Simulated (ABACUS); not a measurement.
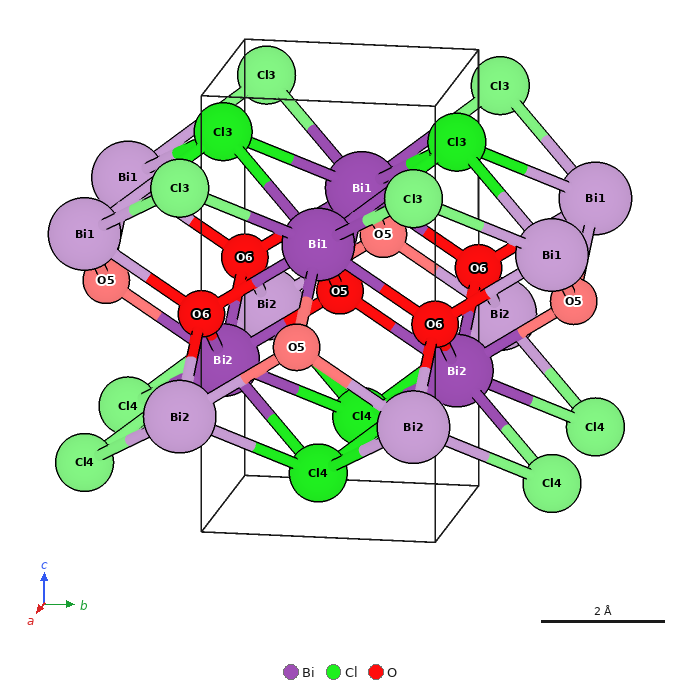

The structure (ball-and-stick view of the cell of the calculation, seen slightly off an axis; neighbours outside the cell are drawn fainter; atoms are numbered from 1 in the order of the input). An atom can appear more than once, as a periodic image.

# Band-structure run, with input and output: BiClO (part 1 of 2)

- system: BiClO (P4/nmm, 6 atoms in the cell)
- method: Kohn-Sham DFT of a periodic cell, LDA, PseudoDojo NC SR 0.4.1 LDA standard, no spin polarisation (ABACUS 3.10.1)

The structure derives from an entry of the Crystallography Open Database. It belongs to a series of runs on one base structure; here: bands on the converged density.

### Input
```
INPUT_PARAMETERS
suffix              BiClO
calculation         nscf
basis_type          pw
pseudo_dir          ./
symmetry            -1
dft_functional      pz
ecutwfc             84.0
pseudo_rcut         7
nspin               1
nbands              40
ks_solver           dav
smearing_method     fd
smearing_sigma      0.00367493
scf_thr             1e-08
scf_nmax            100
mixing_type         broyden
mixing_beta         0.7
init_chg            file
pw_diag_thr         1e-07
out_band            1
kpar                4
```

### File STRU
```
ATOMIC_SPECIES
Bi 208.9804 Bi.upf
Cl 35.4500 Cl.upf
O 15.9990 O.upf

LATTICE_CONSTANT
1.8897261246

LATTICE_VECTORS
3.8855100000 0.0000000000 0.0000000000
0.0000000000 3.8855100000 0.0000000000
0.0000000000 0.0000000000 7.3489000000

ATOMIC_POSITIONS
Direct

Bi
0.0
2
0.0000000000 0.5000000000 0.6709600000 1 1 1
0.5000000000 0.0000000000 0.3290400000 1 1 1

Cl
0.0
2
0.5000000000 0.0000000000 0.8528000000 1 1 1
0.0000000000 0.5000000000 0.1472000000 1 1 1

O
0.0
2
0.5000000000 0.5000000000 0.5000000000 1 1 1
0.0000000000 0.0000000000 0.5000000000 1 1 1
```

### File KPT
```
K_POINTS
12
Line
0.00000000 0.00000000 0.00000000 6 // G
0.00000000 0.50000000 0.00000000 6 // X
0.50000000 0.50000000 0.00000000 6 // M
0.00000000 0.00000000 0.00000000 6 // G
0.00000000 0.00000000 0.50000000 6 // Z
0.00000000 0.50000000 0.50000000 6 // R
0.50000000 0.50000000 0.50000000 6 // A
0.00000000 0.00000000 0.50000000 1 // Z
0.00000000 0.50000000 0.00000000 6 // X
0.00000000 0.50000000 0.50000000 1 // R
0.50000000 0.50000000 0.00000000 6 // M
0.50000000 0.50000000 0.50000000 1 // A
```

Machine: 4 threads of Intel Xeon @ 2.50GHz (Skylake/Cascade Lake), 96 GiB of memory available, shared host.

Launched with:
```bash
OMP_NUM_THREADS=1 mpirun -np 4 abacus > log
```

### What the program printed
```
ABACUS v3.10.1

               Atomic-orbital Based Ab-initio Computation at UStc

 ------------------------------------------------------------------------------------

 READING GENERAL INFORMATION
                           global_out_dir = OUT.BiClO/
                           global_in_card = INPUT
                               pseudo_dir = ./
                              orbital_dir =
                                    DSIZE = 4
                                    GSIZE = 1

 READING UNITCELL INFORMATION
                                    ntype = 3
                  lattice constant (Bohr) = 1.88973
              lattice constant (Angstrom) = 1

 READING ATOM TYPE 1
                               atom label = Bi
                      L=0, number of zeta = 1
                      L=1, number of zeta = 1
                      L=2, number of zeta = 1
             number of atom for this type = 2

 READING ATOM TYPE 2
                               atom label = Cl
                      L=0, number of zeta = 1
                      L=1, number of zeta = 1
                      L=2, number of zeta = 1
             number of atom for this type = 2

 READING ATOM TYPE 3
                               atom label = O
                      L=0, number of zeta = 1
                      L=1, number of zeta = 1
                      L=2, number of zeta = 1
             number of atom for this type = 2

                        TOTAL ATOM NUMBER = 6
DIRECT COORDINATES
    atom                   x                   y                   z     mag                  vx                  vy                  vz
taud_Bi1            0.0000000000        0.5000000000        0.6709600000  0.0000        0.0000000000        0.0000000000        0.0000000000
taud_Bi2            0.5000000000        0.0000000000        0.3290400000  0.0000        0.0000000000        0.0000000000        0.0000000000
taud_Cl1            0.5000000000        0.0000000000        0.8528000000  0.0000        0.0000000000        0.0000000000        0.0000000000
taud_Cl2            0.0000000000        0.5000000000        0.1472000000  0.0000        0.0000000000        0.0000000000        0.0000000000
taud_O1            0.5000000000        0.5000000000        0.5000000000  0.0000        0.0000000000        0.0000000000        0.0000000000
taud_O2            0.0000000000        0.0000000000        0.5000000000  0.0000        0.0000000000        0.0000000000        0.0000000000

                          Volume (Bohr^3) = 748.712
                             Volume (A^3) = 110.948

 Lattice vectors: (Cartesian coordinate: in unit of a_0)
             +3.88551                  +0                  +0
                   +0            +3.88551                  +0
                   +0                  +0             +7.3489
 Reciprocal vectors: (Cartesian coordinate: in unit of 2 pi/a_0)
            +0.257366                  -0                  +0
                   -0           +0.257366                  -0
                   +0                  -0           +0.136075
 The esolver type has been set to : ksdft_pw

                PAO radial cut off (Bohr) = 7

 Read in pseudopotential file is Bi.upf
                     pseudopotential type = NC
          exchange-correlation functional = SLAPWNOGXNOGC
                 nonlocal core correction = 1
                        valence electrons = 15
                                     lmax = 2
                           number of zeta = 3
                     number of projectors = 6
                           L of projector = 0
                           L of projector = 0
                           L of projector = 1
                           L of projector = 1
                           L of projector = 2
                           L of projector = 2
 XC functional updated to : pz
          exchange-correlation functional = PZ
                PAO radial cut off (Bohr) = 7

 Read in pseudopotential file is Cl.upf
                     pseudopotential type = NC
          exchange-correlation functional = SLAPWNOGXNOGC
                 nonlocal core correction = 1
                        valence electrons = 7
                                     lmax = 2
                           number of zeta = 2
                     number of projectors = 6
                           L of projector = 0
                           L of projector = 0
                           L of projector = 1
                           L of projector = 1
                           L of projector = 2
                           L of projector = 2
 XC functional updated to : pz
          exchange-correlation functional = PZ
                PAO radial cut off (Bohr) = 7

 Read in pseudopotential file is O.upf
                     pseudopotential type = NC
          exchange-correlation functional = SLA PW NOGXNOGC
                 nonlocal core correction = 1
                        valence electrons = 6
                                     lmax = 2
                           number of zeta = 2
                     number of projectors = 5
                           L of projector = 0
                           L of projector = 0
                           L of projector = 1
                           L of projector = 1
                           L of projector = 2
 XC functional updated to : pz
          exchange-correlation functional = PZ
     initial pseudo atomic orbital number = 34

 SETUP THE ELECTRONS NUMBER
            electron number of element Bi = 15
      total electron number of element Bi = 30
            electron number of element Cl = 7
      total electron number of element Cl = 14
             electron number of element O = 6
       total electron number of element O = 12
            AUTOSET number of electrons:  = 56
                           occupied bands = 28
                                   NBANDS = 40
                                   NLOCAL = 54

%%%%%%%%%%%%%%%%%%%%%%%%%%%%%%%%%%%%%%%%%%%%%%%%%%%%%%%%%%%%%%%%%%%%%%%%%%%%%%%%%%%%%%%%%%%%%%%%%%%%%%%%%%
 Warning: the number of valence electrons in pseudopotential > 5 for Bi: [Xe] 4f14 5d10 6s2 6p3
 Pseudopotentials with additional electrons can yield (more) accurate outcomes, but may be less efficient.
 If you're confident that your chosen pseudopotential is appropriate, you can safely ignore this warning.
%%%%%%%%%%%%%%%%%%%%%%%%%%%%%%%%%%%%%%%%%%%%%%%%%%%%%%%%%%%%%%%%%%%%%%%%%%%%%%%%%%%%%%%%%%%%%%%%%%%%%%%%%%

 SETUP THE PLANE WAVE BASIS
 energy cutoff for charge/potential (unit:Ry) = 336
            fft grid for charge/potential = [ 45, 45, 81 ]
                        fft grid division = [ 1, 1, 1 ]
        big fft grid for charge/potential = [ 45, 45, 81 ]
                                     nbxx = 164025
                                     nrxx = 164025

 SETUP PLANE WAVES FOR CHARGE/POTENTIAL
                    number of plane waves = 77849
                         number of sticks = 1449

 PARALLEL PW FOR CHARGE/POTENTIAL
     PROC   COLUMNS(POT)             PW
        1           1449          77849
 --------------- sum -------------------
        1           1449          77849
                            number of |g| = 4677
                                  max |g| = 30.3914
                                  min |g| = 0

----------- Double Check Mixing Parameters Begin ------------
mixing_type: broyden
mixing_beta: 0.7
mixing_gg0: 1
mixing_gg0_min: 0.1
mixing_ndim: 8
----------- Double Check Mixing Parameters End ------------

 SETUP K-POINTS
                                    nspin = 1
                                   nkstot = 57
K-POINTS DIRECT COORDINATES
 KPOINTS    DIRECT_X    DIRECT_Y    DIRECT_Z  WEIGHT
       1  0.00000000  0.00000000  0.00000000  1.0000
       2  0.00000000  0.08333333  0.00000000  1.0000
       3  0.00000000  0.16666667  0.00000000  1.0000
       4  0.00000000  0.25000000  0.00000000  1.0000
       5  0.00000000  0.33333333  0.00000000  1.0000
       6  0.00000000  0.41666667  0.00000000  1.0000
       7  0.00000000  0.50000000  0.00000000  1.0000
       8  0.08333333  0.50000000  0.00000000  1.0000
       9  0.16666667  0.50000000  0.00000000  1.0000
      10  0.25000000  0.50000000  0.00000000  1.0000
      11  0.33333333  0.50000000  0.00000000  1.0000
      12  0.41666667  0.50000000  0.00000000  1.0000
      13  0.50000000  0.50000000  0.00000000  1.0000
      14  0.41666667  0.41666667  0.00000000  1.0000
      15  0.33333333  0.33333333  0.00000000  1.0000
      16  0.25000000  0.25000000  0.00000000  1.0000
      17  0.16666667  0.16666667  0.00000000  1.0000
      18  0.08333333  0.08333333  0.00000000  1.0000
      19  0.00000000  0.00000000  0.00000000  1.0000
      20  0.00000000  0.00000000  0.08333333  1.0000
      21  0.00000000  0.00000000  0.16666667  1.0000
      22  0.00000000  0.00000000  0.25000000  1.0000
      23  0.00000000  0.00000000  0.33333333  1.0000
      24  0.00000000  0.00000000  0.41666667  1.0000
      25  0.00000000  0.00000000  0.50000000  1.0000
      26  0.00000000  0.08333333  0.50000000  1.0000
      27  0.00000000  0.16666667  0.50000000  1.0000
      28  0.00000000  0.25000000  0.50000000  1.0000
      29  0.00000000  0.33333333  0.50000000  1.0000
      30  0.00000000  0.41666667  0.50000000  1.0000
[... 27 further k points ...]

           k-point number in this process = 15
       minimum distributed K point number = 14

[... K-POINTS CARTESIAN COORDINATES: 15 rows ...]

[... K-POINTS DIRECT COORDINATES: 15 rows ...]

 SETUP PLANE WAVES FOR WAVE FUNCTIONS
     energy cutoff for wavefunc (unit:Ry) = 84
              fft grid for wave functions = [ 45, 45, 81 ]
                    number of plane waves = 11823
                         number of sticks = 421

 PARALLEL PW FOR WAVE FUNCTIONS
     PROC   COLUMNS(POT)             PW
        1            421          11823
 --------------- sum -------------------
        1            421          11823

 SETUP NONLOCAL PSEUDOPOTENTIALS IN PLANE WAVE BASIS
 Bi non-local projectors:
 projector 1 L=0
 projector 2 L=0
 projector 3 L=1
 projector 4 L=1
 projector 5 L=2
 projector 6 L=2
 Cl non-local projectors:
 projector 1 L=0
 projector 2 L=0
 projector 3 L=1
 projector 4 L=1
 projector 5 L=2
 projector 6 L=2
 O non-local projectors:
 projector 1 L=0
 projector 2 L=0
 projector 3 L=1
 projector 4 L=1
 projector 5 L=2
      TOTAL NUMBER OF NONLOCAL PROJECTORS = 98

 Init Non-Local PseudoPotential table :
 Init Non-Local-Pseudopotential done.

                                     npwx = 9756

 Make real space PAO into reciprocal space.
       max mesh points in Pseudopotential = 701
     dq(describe PAO in reciprocal space) = 0.01
                                    max q = 1104

 number of pseudo atomic orbitals for Bi is 3
WARNING: norm of atomic wavefunction # 2 of atomic type Bi is 0.999966, renormalized
WARNING: norm of atomic wavefunction # 3 of atomic type Bi is 0.996243, renormalized

 number of pseudo atomic orbitals for Cl is 2
WARNING: norm of atomic wavefunction # 2 of atomic type Cl is 0.999911, renormalized

 number of pseudo atomic orbitals for O is 2
WARNING: norm of atomic wavefunction # 2 of atomic type O is 0.99998, renormalized

 -------------------------------------------
 NONSELF-CONSISTENT
 -------------------------------------------
                                 init_chg = file
 try to read charge from file
 Read in the charge density: OUT.BiClO//BiClO-CHARGE-DENSITY.restart

 PW ALGORITHM --------------- ION=   1  ELEC=   1--------------------------------

 k(1/57) Iter steps (avg)=24 threshold=1e-07

 k(2/57) Iter steps (avg)=23 threshold=1e-07
 k(3/57) Iter steps (avg)=21 threshold=1e-07
 k(4/57) Iter steps (avg)=21 threshold=1e-07
 k(5/57) Iter steps (avg)=17 threshold=1e-07

 k(6/57) Iter steps (avg)=24 threshold=1e-07
 k(7/57) Iter steps (avg)=17 threshold=1e-07
```
